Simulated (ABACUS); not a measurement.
System: Rh, space group Fm-3m (No. 225).

Input of the run:
```
INPUT_PARAMETERS
suffix              Rh
calculation         scf
basis_type          pw
pseudo_dir          ./
symmetry            1
dft_functional      MGGA_X_RSCAN+MGGA_C_RSCAN
ecutwfc             103
pseudo_rcut         10
nspin               1
nbands              13
ks_solver           dav
smearing_method     fd
smearing_sigma      0.00367493
scf_thr             1e-08
scf_nmax            100
mixing_type         broyden
mixing_beta         0.7
cal_force           1
cal_stress          1
mixing_tau          1
kpar                4
```

Command:
```bash
OMP_NUM_THREADS=1 mpirun -np 4 abacus > log
```

How it was computed, with ABACUS 3.10.1: DFT in plane waves or numerical atomic orbitals with pseudopotentials, no spin polarisation; energies at scaled volumes of the given cell, shape and fractions fixed, counted from the fit's minimum, third-order Birch-Murnaghan fit. Level: rSCAN.

```
         setting              value
          k mesh              8×8×8
     occupations        Fermi–Dirac
  smearing width            0.05 eV
      potentials  SG15 ONCV 1.2 PBE
     wave cutoff            1401 eV
  density cutoff            5606 eV
program settings           basis pw
```

Predict the energy and pressure against volume. The volume takes the values 12.85, 13.40, 13.94, 14.49 Å³/atom.

A third-order Birch–Murnaghan fit gives V0 = 13.62 Å³/atom, B0 = 289 GPa and B′ = 5.1. The energy is 44.50 meV/atom at volume 12.85 Å³/atom and 43.89 meV/atom at 14.49 Å³/atom; the lowest computed point is at volume 13.40 Å³/atom (3.50 meV/atom), and no other minimum shows. The pressure falls from 19.56 GPa at volume 12.85 Å³/atom to −15.20 GPa at 14.49 Å³/atom, and changes sign near 13.64 Å³/atom.

| volume (Å³/atom) | energy (meV/atom) | pressure (GPa) |
| --- | --- | --- |
| 12.85 | 44.50 | 19.56 |
| 13.40 | 3.50 | 5.04 |
| 13.94 | 6.49 | −6.34 |
| 14.49 | 43.89 | −15.20 |

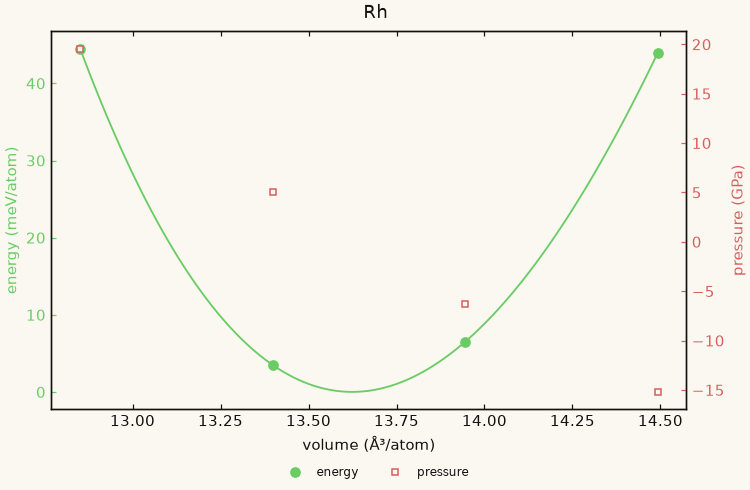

Caveats: coarse k mesh.

Time and hardware: 5 timed runs behind this (rSCAN equation of state) needed 8.2 to 34 s of wall time each (median 8.2 s), on 4 MPI ranks of Intel Xeon 6975P-C (Granite Rapids). The hosts were shared, so the times are rough.
